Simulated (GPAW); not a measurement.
## AlAs (F-43m): how ε∞ follows the gap

The empty bands of AlAs (F-43m) are shifted up rigidly by Δ, and ε∞ is computed for each shift.

Symmetry: F-43m, No. 216, cubic system. The conventional cell has a = 5.661 Å, b = 5.661 Å, c = 5.661 Å, α = 90.00°, β = 90.00°, γ = 90.00°. As on site c has 4 Al at 2.45 Å as nearest neighbours. Around Al on site a lie 4 As at 2.45 Å.

Method: GPAW 26.7.0, LDA, RPA, k-mesh 11×11×11, local fields up to 50 eV, Lorentzian half width 0.15 eV.

Launch of the response step: `OMP_NUM_THREADS=1 python df.py`. The series took 3.4 min in all, its band step included, on 1 thread of Arm Neoverse N1, with other jobs on the host.

| Δ (eV) | ε∞ |
| --- | --- |
| 0.00 | 9.238 |
| 0.40 | 8.554 |
| 0.80 | 7.985 |
| 1.20 | 7.501 |
| 1.60 | 7.087 |
| 2.00 | ? |

With one effective transition at E₀ and fixed dipole strength, ε∞ − 1 = A/(E₀ + Δ), so 1/(ε∞ − 1) is linear in Δ.

Working, on the rows shown:

| x = Δ (eV) | y = 1/(ε∞ − 1) |
| --- | --- |
| 0 | 0.121389 |
| 0.4 | 0.13238 |
| 0.8 | 0.143164 |
| 1.2 | 0.153822 |
| 1.6 | 0.164285 |

Means: x̄ = 0.8, ȳ = 0.14301. Σ(x − x̄)(y − ȳ) = 0.04289, Σ(x − x̄)² = 1.6. Slope = 0.04289 / 1.6 = 0.02681; intercept = ȳ − slope · x̄ = 0.12156. Turned back into ε∞, the line misses the rows shown by at most 0.012.

**Question.** What does the fit predict for the withheld row, and how well does it do?

**Answer.** At x = 2 the line gives y = 0.17518, that is 6.708. The run gave 6.722, so the extrapolation is off by 0.014, 0.5 % of the range in the table.

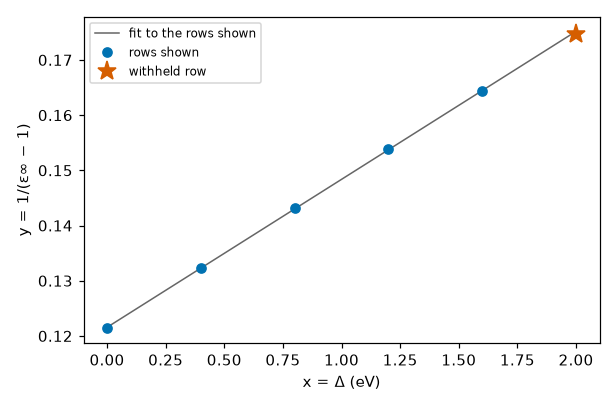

Refitted with all rows, the slope is 0.02666 and the intercept 0.12164. These give E₀ = intercept/slope = 4.6 eV, far above the least direct gap of 1.87 eV: most of the screening comes from transitions well over the edge. Over the first step ε∞ falls by 19 % per eV. Excitons are left out; LDA gaps are as a rule too small. The values come from a sum over the points of one k-mesh and carry its error, which grows as the direct gap shrinks. Spin-orbit coupling is left out.
